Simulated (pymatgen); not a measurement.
# What a change of the lattice constants does to the lines of FePSe₃

FePSe₃, trigonal, space group R3̄ (No. 148); a = 6.166 Å and c = 19.038 Å (computed by DFT). Kinematic patterns for X-rays of 0.6887 Å, computed for this cell and for copies with all axes scaled by −1.0 % and +0.5 %.

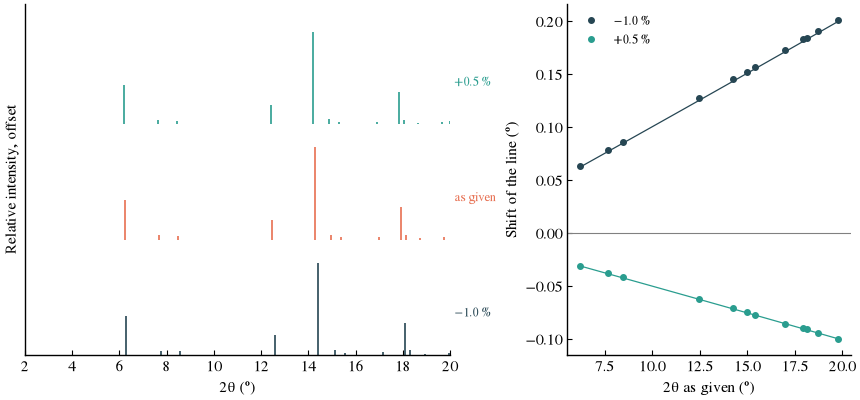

When every axis shrinks by 1.0 %, (003) at 6.22° moves by 0.06° and (211) at 19.76° by 0.20°. Differentiating Bragg's law gives Δ(2θ) = −2 tan θ · Δd/d (the curves on the right), so the same strain shifts lines at high angles most. That's why lattice constants are best taken from them.

Run times and hardware (pymatgen, X-ray powder pattern, FePSe3): 3 runs, 1.2 to 1.3 s each, on 1 thread of Arm Neoverse V2, shared host.
